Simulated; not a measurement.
# How the atoms of Sc₃InN vibrate

Sc₃InN (space group Pm3̄m, No. 221). The arrows show how the atoms move in two of the vibrations at the zone centre; half a period later all arrows turn round. Modes computed with PBEsol by linear response (a plane-wave cutoff of 420 eV and 8 × 8 × 8 k-points), at the computed lattice constants.

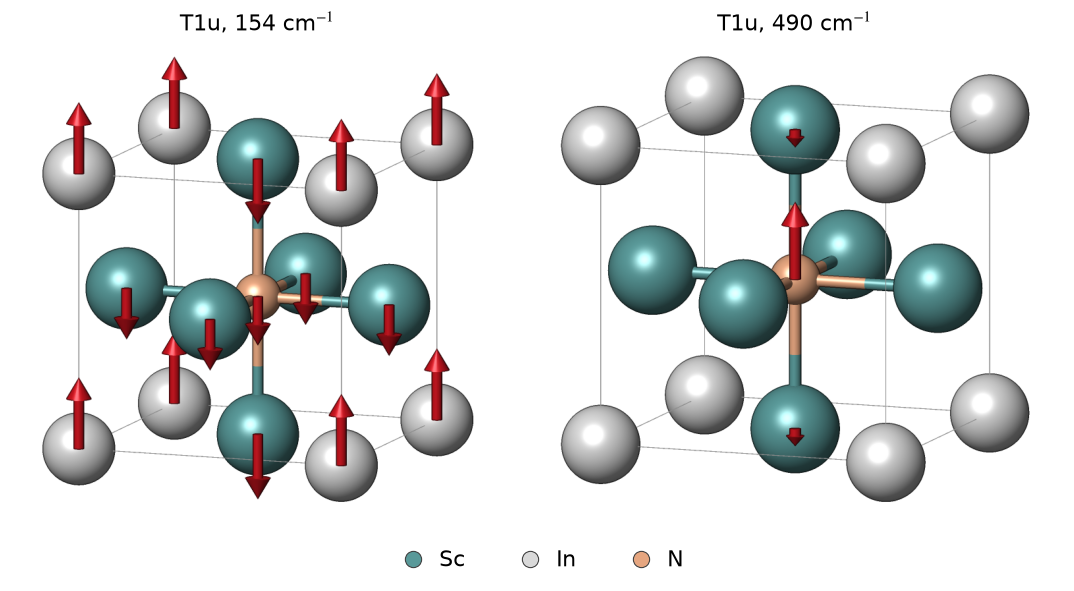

The T1u mode at 154 cm⁻¹ is threefold, so the motion can also point elsewhere; in it In has 56 % of the kinetic energy. The T1u mode at 490 cm⁻¹ is threefold, so the motion can also point elsewhere; in it the In atom stays at rest and the Sc atoms and the N atom move.

Run time: 39 s on 4 threads of Arm Neoverse V2, shared host (DFPT phonons, PBEsol, Sc3InN, 5 atoms, k-mesh 8×8×8, cutoff 420 eV).
